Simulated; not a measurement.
**A series of single points on W**

System: W (1 atom in the cell).
Method: Kohn-Sham DFT of a periodic cell, PBEsol, all-electron LAPW, scalar-relativistic, no spin polarisation.

The 5 runs differ only in the geometry, by a strain of the cell at fixed fractional positions. Against run 3, the strain is εxx = η and εyy = η. The structure derives from an entry of the Crystallography Open Database.

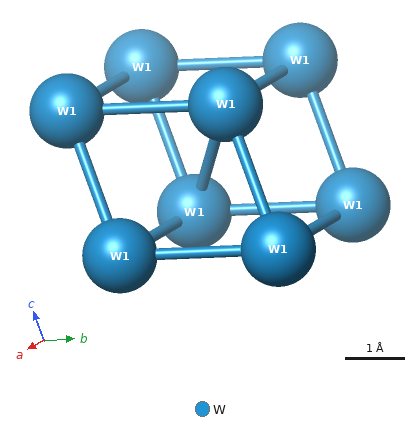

Figure 1. The structure of run 3 (ball-and-stick view of the cell of the calculation, seen at an oblique angle; atoms are numbered from 1 in the order of the input).

## Input of run 3
```yaml
crystal:
  lattice:
    - [-1.582345, 1.582345, 1.582345]
    - [1.582345, -1.582345, 1.582345]
    - [1.582345, 1.582345, -1.582345]
  atoms:
    - { symbol: W, position: [0.0, 0.0, 0.0] }
kpoints:
  mp_grid: { grid: [12, 12, 12] }
scf:
  occupations: { method: fermi_dirac, width: 0.05 }
hamiltonian:
  xc: pbesol
  pseudopotentials: { kind: all_electron, lapw: { basis_error: 0.001 } }
output:
  forces: true
  stress: true
  eigenvalues: true
```

Command:
```bash
dft run input.yaml --threads 1 --pin off --max-ram 3072MiB --backend cpu --events-out ev --progress --plain --runs-dir out
```

Run 4 differs from it as follows:
```diff
-    - [-1.582345, 1.582345, 1.582345]
-    - [1.582345, -1.582345, 1.582345]
-    - [1.582345, 1.582345, -1.582345]
+    - [-1.6139919, 1.6139919, 1.582345]
+    - [1.6139919, -1.6139919, 1.582345]
+    - [1.6139919, 1.6139919, -1.582345]
```

## Results, with one run withheld

| run | strain parameter η (%) | free energy per atom, from the lowest run given (meV) | pressure (GPa) |
| --- | --- | --- | --- |
| 1 | −4.0000 | 101.75 | 26.71 |
| 2 | −2.0000 | 17.90 | 10.43 |
| 3 | 0.0000 | 0.00 | −2.95 |
| 4 | 2.0000 | ? | ? |
| 5 | 4.0000 | 127.92 | −23.23 |

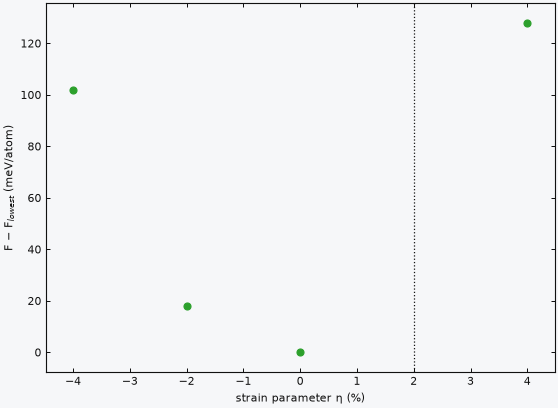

Figure 2. Free energy per atom of the runs given; the dotted line marks run 4.

What should run 4 give?

A quadratic polynomial in the coordinate, fitted to the 4 runs given, misses them by at most 2.48 meV per atom. With x = η + 0.5000, it reads F = −1.7563 − 3.8478 x + 7.2741 x² (meV per atom). At run 4 it gives 34.09 meV per atom, and the run itself gives 38.97. The fit has its minimum at η = −0.2355 %. So low a polynomial doesn't follow these energies more closely.

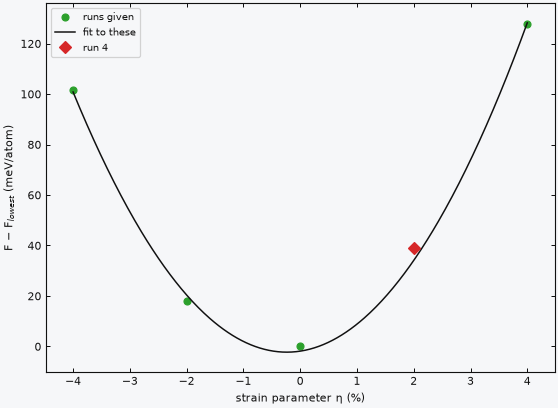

Figure 3. The fit and the withheld run.

## Output, shortened to warnings, some set-up lines, iterations and results (run 4)
```
Basis set: ecut = 276.16265003149863 eV, 177 PW (Γ), exchange–correlation at level 2
Symmetry: 16 space group operations
k-points: 163 of 1728
Initial density: superposition of atomic densities (chi_scale 0.1, normalization cell)
[...]
SCF iter   1: F=—  HF=-439074.183871 eV  |F-HF|=—  |Δ(HF+E_count)|=         —  Δρ=3.56e-2  dr2=1.11e-1  ethr=2.51e-4  ⟨swp⟩=2.9  Hψ=27071  notcnv=0
SCF iter   2: F=—  HF=-439073.967904 eV  |F-HF|=—  |Δ(HF+E_count)|=   2.16e-1  Δρ=1.78e-2  dr2=3.18e-2  ethr=2.51e-4  ⟨swp⟩=2.0  Hψ=13693  notcnv=0
SCF iter   3: F=—  HF=-439073.951902 eV  |F-HF|=—  |Δ(HF+E_count)|=   1.60e-2  Δρ=1.06e-2  dr2=1.36e-2  ethr=7.22e-5  ⟨swp⟩=2.0  Hψ=12861  notcnv=0
SCF iter   4: F=—  HF=-439073.946419 eV  |F-HF|=—  |Δ(HF+E_count)|=         —  Δρ=6.06e-3  dr2=5.29e-3  ethr=3.08e-5  ⟨swp⟩=2.0  Hψ=12724  notcnv=0
SCF iter   5: F=—  HF=-439073.947068 eV  |F-HF|=—  |Δ(HF+E_count)|=   6.49e-4  Δρ=1.96e-3  dr2=7.14e-4  ethr=1.20e-5  ⟨swp⟩=2.0  Hψ=12629  notcnv=0
SCF iter   6: F=—  HF=-439073.947118 eV  |F-HF|=—  |Δ(HF+E_count)|=   5.01e-5  Δρ=4.73e-4  dr2=2.47e-5  ethr=5.62e-8  ⟨swp⟩=2.0  Hψ=21884  notcnv=0
SCF iter   7: F=—  HF=-439073.947117 eV  |F-HF|=—  |Δ(HF+E_count)|=   8.66e-7  Δρ=1.05e-4  dr2=1.01e-6  ethr=5.62e-8  ⟨swp⟩=2.0  Hψ=12898  notcnv=0
SCF iter   8: F=-439073.947117 eV  HF=-439073.947117 eV  |F-HF|=9.08e-9  |Δ(HF+E_count)|=   3.63e-8  Δρ=1.32e-5  dr2=1.56e-8  ethr=2.30e-9  ⟨swp⟩=2.0  Hψ=12898  notcnv=0
SCF 1 converged in 8 iterations: F = -439073.947117 eV  dr2 = 1.56e-8
SCF converged after 8 iterations
Free energy (F): -439073.947117 eV
Harris-Foulkes:  -439073.947117 eV  (|F-HF|=9.08e-9)
Internal energy: -439073.942970 eV  (E = F + TS)
E sigma→0 (E₀):  -439073.945043 eV
Entropy (-TS):   -0.004147 eV (-4.147 meV/atom)
Fermi energy:    27.646569 eV
--- Per-component energies (eV) ---
  E_band       = -4408.874337
  E_kinetic    = 491692.475595
  E_xc         = -8703.091890
  E_electrostatic = -922063.326675  (all electrons and nuclei)
  E_smearing   = -0.004147  (= −TS)
  E_closure    = 0.000000  (closes the sum)
  E_atoms      = -439061.712185  (free atoms, spherical and without spin; not in F)
  Σ components = -439073.947117   (vs F -439073.947117, Δ=0.00e0)
  Basis errors (estimates in eV, not in F): energy 2.5e-4 per atom: plane waves 2.2e-4 (1.1e-4 summed), levels above the bands 3.3e-106, relativity 5.3e-8, radial functions 3.2e-5, core shells 1.6e-8; eigenvalues (radial functions only) 2.7e-6; not estimated: angular momenta, meshes, grids; target …
--- Forces (eV/Å), atoms counted from 1 ---
  atom   1  W     -0.00000000     0.00000000     0.00000000
  max |Σ_I F_I| component: 2.22e-31 eV/Å
--- Stress (GPa, compression-positive) ---
      -16.160509      -0.000000       0.000000
       -0.000000     -16.160509       0.000000
        0.000000       0.000000      -9.989684
  P = ⅓ Tr σ = -14.1036 GPa (-141.036 kbar)
```

Notes: Spin–orbit coupling is left out, which matters for W.

Cost: 5 timed runs behind this (PBEsol single point) took 7.8 to 17 s of wall time each (median 17 s), on one thread of Intel Xeon Platinum 8488C (Sapphire Rapids). The hosts were shared, so the times are rough. The program was a development build.
